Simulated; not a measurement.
# GaN: infrared lines

GaN, cubic, space group Fm3̄m (No. 225), a = 4.179 Å. The modes were computed with LDA by linear response (a plane-wave cutoff of 1143 eV and 12 × 12 × 12 k-points), at the computed lattice constants. Each line is drawn with a width of 10 cm⁻¹, chosen for the plot; the lines are those of transverse modes, and the longitudinal ones of polar modes lie higher.

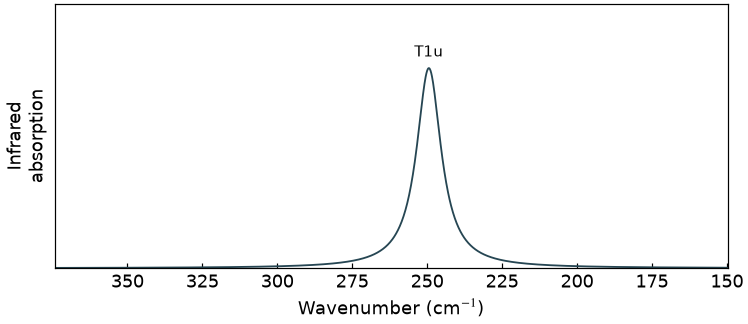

With two atoms in the primitive cell there are 3 optical modes. The two transverse ones lie at 249.4 cm⁻¹; the longitudinal one is lifted by its electric field. No mode appears in both spectra, as must be in a crystal with inversion symmetry. The vibrations raise the dielectric constant from 8.01 (electrons alone) to 56.0. By the Lyddane–Sachs–Teller relation the longitudinal partner of the single infrared mode then lies at 659 cm⁻¹.

This is not the usual form of GaN, which has the space group P6₃mc.

Cost of the run (DFPT phonons and Raman tensors, LDA, GaN, 2 atoms, k-mesh 12×12×12, cutoff 1142.9 eV): 2.3 min of wall time on 4 threads of Arm Neoverse V1, shared host.
